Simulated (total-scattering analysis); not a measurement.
# Amorphous Si: g(r) and the number of neighbours

500 atoms of amorphous Si at 300 K were simulated by classical molecular dynamics, modified Tersoff potential (Kumagai, Izumi, Hara and Sakai, Comput. Mater. Sci. 39, 457 (2007)). The density is 2.38 g/cm³. All curves are averages over 8.4 ps. How it was made: 500 atoms placed at random at 2.4 g/cm³, melted at 2600 K for 8 ps, cooled at 25 K/ps. So fast a quench leaves no time for crystals. Simulated quenches are so fast that they leave more atoms with five neighbours, and more rings of five, than real amorphous material has.

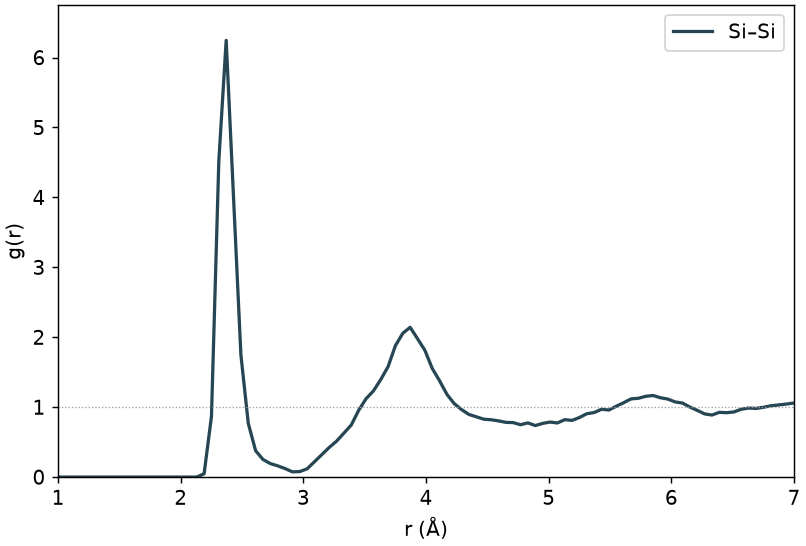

The Si–Si curve has its first peak at 2.36 Å and its first minimum at 2.94 Å. Counting up to there gives 4.29 Si atoms around each Si. At larger r the curves settle towards 1, since the order is only local.

The run (LAMMPS, dynamics of 82904 steps in all, Si, 500 atoms) took 3.5 min on 1 thread of Arm Neoverse V1, shared host.
